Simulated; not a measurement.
**C₃H₂S: functionals against CCSD(T) at one geometry**

A test off equilibrium: a structure displaced at random from a GFN2-xTB minimum is computed at several levels, and each is set against CCSD(T).

The runs use an electronic-structure code, Gaussian basis; single points in def2-TZVPP.

Cores are frozen in the correlated methods.

## 1. The starting structure

SMILES `C1=CSC=1`, 6 atoms, charge 0, spin multiplicity 1.

Atoms are counted from 1 here; the program's logs count them from 0.

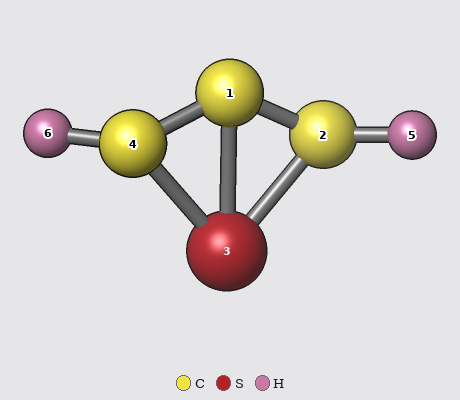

The starting geometry (carbon yellow, sulfur red, hydrogen pink); atoms are numbered from 1 in the order of the file.

Coordinates:

```mol
C3H2S
  3D, bonds by distance, orders not assigned

  6  7  0  0  0  0  0  0  0  0999 V2000
    0.5984    0.2989    0.2066 C   0  0
    0.6408   -0.3604   -0.9516 C   0  0
   -1.0733   -0.5564   -0.3329 S   0  0
   -0.4292    0.4699    1.0603 C   0  0
    1.2669   -1.1267   -1.4443 H   0  0
   -0.9590    1.3233    1.4799 H   0  0
  1  2  8  0
  1  3  8  0
  1  4  8  0
  2  3  8  0
  2  5  8  0
  3  4  8  0
  4  6  8  0
M  END
```

## 2. CCSD(T)/def2-TZVPP

Contents of run/in.yaml:

```yaml
crystal:
  periodic: [false, false, false]
  atoms:
    - {symbol: C, position_ang: [0.598400, 0.298900, 0.206600]}
    - {symbol: C, position_ang: [0.640800, -0.360400, -0.951600]}
    - {symbol: S, position_ang: [-1.073300, -0.556400, -0.332900]}
    - {symbol: C, position_ang: [-0.429200, 0.469900, 1.060300]}
    - {symbol: H, position_ang: [1.266900, -1.126700, -1.444300]}
    - {symbol: H, position_ang: [-0.959000, 1.323300, 1.479900]}
basis:
  gaussian: {orbitals: def2-TZVPP}
correlation: {method: ccsd_t}
output: {forces: true}
```

No record of the launch command was kept for these runs.

What it wrote (excerpt; [...] marks lines left out):

```text
Functional definition: HF
  name "HF"
  cite "Fock, Z. Phys. 61, 126 (1930) doi:10.1007/BF01340294"
  parent pbe
[...]
977 factors; integrals over basis functions are off by at most 9.6e-4 eV
[...]
mean field -13935.69068514 eV, -512.1271867284 hartree, gradient 1.7e-6 eV, S^2 0.000000; 1 other end points of the search recorded, 0 dependent functions left out
8 core orbitals not correlated: weight in the atoms' cores, before any rotation towards them, 1.000 or more for the frozen orbitals, at most 0.000 for the correlated occupied ones
reference -13935.69068514 eV, -512.1271867284 hartree; 10, 10 occupied and 145, 145 virtual orbitals, 977 factors
second order -17.71531468 eV of doubles, -0.00000000 eV of singles
cycle   1  -17.27326253 eV  change    4.4e-1 eV  update   1.3e-1
[...]
cycle  15  -18.00488513 eV  change    3.7e-6 eV  update   1.7e-6
perturbative correction -1.13919857 eV, -0.0418647753 hartree
[...]
working
Total energy: -13954.83476883 eV, -512.8307188279 hartree
Atom 0 at     0.598400     0.298900     0.206600 Å, force    -0.087746     0.274085     0.309543 eV/Å
Atom 1 at     0.640800    -0.360400    -0.951600 Å, force     0.903805    -0.355381    -0.914667 eV/Å
Atom 2 at    -1.073300    -0.556400    -0.332900 Å, force    -0.828656    -0.401873    -0.223555 eV/Å
Atom 3 at    -0.429200     0.469900     1.060300 Å, force     0.206467     0.059487     0.475664 eV/Å
Atom 4 at     1.266900    -1.126700    -1.444300 Å, force    -0.550626     0.612264     0.738336 eV/Å
Atom 5 at    -0.959000     1.323300     1.479900 Å, force     0.356756    -0.188581    -0.385321 eV/Å
Dipole moment:     0.042160     0.018576    -0.040858 e Å
```

Wall time 82 s (4 threads, shared host); peak memory 2.4 GiB.

## 3. PBE0-D4/def2-TZVPP

Changes to run/in.yaml since step 2:

```diff
@@ -11,3 +11,3 @@
   gaussian: {orbitals: def2-TZVPP}
-correlation: {method: ccsd_t}
-output: {forces: true}
+hamiltonian: {xc: pbe0, dispersion: d4}
+output: {forces: true, orbitals: {seedname: orbitals}}
```

What it wrote (excerpt; [...] marks lines left out):

```text
Functional definition: PBE0
  name "PBE0"
  cite "Adamo & Barone, J. Chem. Phys. 110, 6158 (1999) doi:10.1063/1.478522"
  cite "Perdew, Burke & Ernzerhof, Phys. Rev. Lett. 77, 3865 (1996) doi:10.1103/PhysRevLett.77.3865"
[... 1 set-up line as earlier in the session ...]
[...]
973 factors; their error is unknown
[...]
mean field -13967.16416218 eV, -513.2838156764 hartree, gradient 7.2e-5 eV, S^2 0.000000; 0 other end points of the search recorded, 0 dependent functions left out
[...]
reference -13967.16418589 eV, -513.2838165475 hartree; 18, 18 occupied and 145, 145 virtual orbitals, 973 factors
Total energy: -13967.27509239 eV, -513.2878922863 hartree
Atom 0 at     0.598400     0.298900     0.206600 Å, force    -0.939717    -0.169839     0.013027 eV/Å
Atom 1 at     0.640800    -0.360400    -0.951600 Å, force     0.709398    -0.077565    -0.163956 eV/Å
Atom 2 at    -1.073300    -0.556400    -0.332900 Å, force    -0.211268    -0.085764    -0.030214 eV/Å
Atom 3 at    -0.429200     0.469900     1.060300 Å, force     0.667964    -0.087068    -0.165934 eV/Å
Atom 4 at     1.266900    -1.126700    -1.444300 Å, force    -0.558209     0.623498     0.688768 eV/Å
Atom 5 at    -0.959000     1.323300     1.479900 Å, force     0.331831    -0.203263    -0.341691 eV/Å
Dipole moment:     0.057098     0.026189    -0.036291 e Å
```

Wall time 1.6 s (4 threads, shared host); peak memory 0.31 GiB.

## 4. wB97M-V/def2-TZVPP

Changes to run/in.yaml since step 3:

```diff
@@ -11,3 +11,3 @@
   gaussian: {orbitals: def2-TZVPP}
-hamiltonian: {xc: pbe0, dispersion: d4}
-output: {forces: true, orbitals: {seedname: orbitals}}
+hamiltonian: {xc: {name: wB97M-V}}
+output: {forces: true}
```

The log in run was not kept; the run's report gives a total energy of -13972.991257 eV.

Wall time 4.8 s (4 threads, shared host); peak memory 0.4 GiB.

## 5. r2SCAN-D4/def2-TZVPP

Changes to run/in.yaml since step 4:

```diff
@@ -11,3 +11,3 @@
   gaussian: {orbitals: def2-TZVPP}
-hamiltonian: {xc: {name: wB97M-V}}
+hamiltonian: {xc: r2scan, dispersion: d4}
 output: {forces: true}
```

The log in run was not kept; the run's report gives a total energy of -13972.236112 eV.

Run time: 2.5 s. Hardware: 4 threads, shared host; peak memory 0.19 GiB.

## 6. PBE-D4/def2-TZVPP

Changes to run/in.yaml since step 5:

```diff
@@ -11,3 +11,3 @@
   gaussian: {orbitals: def2-TZVPP}
-hamiltonian: {xc: r2scan, dispersion: d4}
+hamiltonian: {xc: pbe, dispersion: d4}
 output: {forces: true}
```

The log in run was not kept; the run's report gives a total energy of -13966.483798 eV.

It took 1.1 s on 4 threads, shared host; peak memory 0.17 GiB.

## 7. r2SCAN0-D4/def2-TZVPP

Changes to run/in.yaml since step 6:

```diff
@@ -11,3 +11,3 @@
   gaussian: {orbitals: def2-TZVPP}
-hamiltonian: {xc: pbe, dispersion: d4}
+hamiltonian: {xc: {name: r2SCAN0}, dispersion: d4}
 output: {forces: true}
```

The log in run was not kept; the run's report gives a total energy of -13971.555543 eV.

Wall time 2.9 s (4 threads, shared host); peak memory 0.33 GiB.

## 8. revPBE-D4/def2-TZVPP

Changes to run/in.yaml since step 7:

```diff
@@ -11,3 +11,3 @@
   gaussian: {orbitals: def2-TZVPP}
-hamiltonian: {xc: {name: r2SCAN0}, dispersion: d4}
+hamiltonian: {xc: {name: revPBE}, dispersion: d4}
 output: {forces: true}
```

What it wrote (excerpt; [...] marks lines left out):

```text
Functional definition: revPBE
  name "revPBE"
  cite "Zhang & Yang, Phys. Rev. Lett. 80, 890 (1998) doi:10.1103/PhysRevLett.80.890"
[... 1 set-up line as earlier in the session ...]
[...]
942 factors; their error is unknown
[...]
mean field -13972.31215641 eV, -513.4730009748 hartree, gradient 1.4e-5 eV, S^2 0.000000; 0 other end points of the search recorded, 0 dependent functions left out
[...]
reference -13972.31219639 eV, -513.4730024438 hartree; 18, 18 occupied and 145, 145 virtual orbitals, 942 factors
Total energy: -13972.76244863 eV, -513.4895489084 hartree
Atom 0 at     0.598400     0.298900     0.206600 Å, force    -0.100620     0.262043     0.326763 eV/Å
Atom 1 at     0.640800    -0.360400    -0.951600 Å, force     0.839544    -0.238882    -0.935347 eV/Å
Atom 2 at    -1.073300    -0.556400    -0.332900 Å, force    -0.779141    -0.376162    -0.204285 eV/Å
Atom 3 at    -0.429200     0.469900     1.060300 Å, force     0.274654    -0.062789     0.492850 eV/Å
Atom 4 at     1.266900    -1.126700    -1.444300 Å, force    -0.410480     0.399704     0.578320 eV/Å
Atom 5 at    -0.959000     1.323300     1.479900 Å, force     0.176043     0.016086    -0.258301 eV/Å
Dipole moment:     0.042371     0.019910    -0.036611 e Å
```

It took 1.1 s on 4 threads, shared host; peak memory 0.17 GiB.

## 9. The levels compared

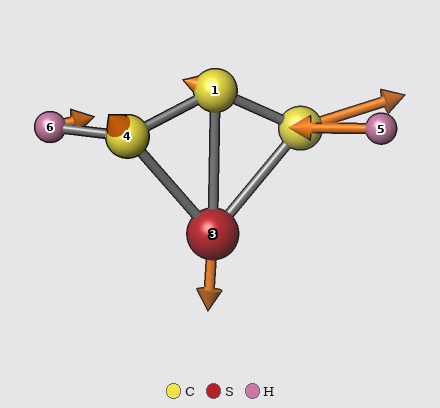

Forces at CCSD(T); the longest arrow is 1.33 eV/Å.

```
    method  RMS force component (eV/Å)  RMS error against CCSD(T) (eV/Å)  angle to CCSD(T) forces (°)  dipole (D)
   CCSD(T)                       0.509                         reference                    reference        0.30
   PBE0-D4                       0.436                             0.399                         49.1        0.35
   wB97M-V                       0.492                             0.366                         42.9        0.35
 r2SCAN-D4                       0.426                             0.262                         31.0        0.34
    PBE-D4                       0.393                             0.164                         14.9        0.28
r2SCAN0-D4                       0.516                             0.484                         56.3        0.38
 revPBE-D4                       0.453                             0.111                         11.5        0.29
```

Energy less the free neutral atoms in their ground states at the same level (atoms from separate runs):

Differences are taken before rounding.

```
      method                    rung  energy less atoms (kJ/mol)  from CCSD(T) (kJ/mol)
      PBE-D4                     GGA                     -2450.4                 -241.6
   revPBE-D4                     GGA                     -2370.6                 -161.9
   r2SCAN-D4                meta-GGA                     -2331.1                 -122.4
     PBE0-D4                  hybrid                     -2352.3                 -143.6
  r2SCAN0-D4                  hybrid                     -2257.4                  -48.6
     wB97M-V  range-separated hybrid                     -2310.1                 -101.3
Hartree-Fock            wavefunction                     -1439.1                 +769.6
         MP2            wavefunction                     -2321.7                 -113.0
        CCSD            wavefunction                     -2127.3                  +81.5
     CCSD(T)            wavefunction                     -2208.8                      0
```

Cost and force error (times from a shared host):

```csv
method,time,RMS force error (eV/Å)
CCSD(T),82 s,0
PBE0-D4,1.6 s,0.399
wB97M-V,4.8 s,0.366
r2SCAN-D4,2.5 s,0.262
PBE-D4,1.1 s,0.164
r2SCAN0-D4,2.9 s,0.484
revPBE-D4,1.1 s,0.111
```

## 10. Outcome

| quantity | value |
| --- | --- |
| energy less free atoms, CCSD(T)/def2-TZVPP | -2208.8 kJ/mol |
| RMS force component | 0.393 to 0.516 eV/Å over the methods |
| RMS force error | PBE0-D4 0.399, wB97M-V 0.366, r2SCAN-D4 0.262, PBE-D4 0.164, r2SCAN0-D4 0.484, revPBE-D4 0.111 eV/Å |
| HOMO and LUMO, PBE0-D4 | -6.36 and -2.35 eV |
| T1 diagnostic | 0.017 |

What this shows: Against CCSD(T) the functionals' energies less atoms differ by -241.6 to -48.6 kJ/mol, PBE-D4 by -241.6 kJ/mol. The reference is not at the basis limit: in triple zeta CCSD(T) underbinds, which counts against methods that bind more; the gaps are no ranking. On forces the order runs from revPBE-D4 to r2SCAN0-D4. Frozen-core CCSD(T) forces in triple zeta carry basis errors of their own, and this is one geometry, so small gaps rank nothing.
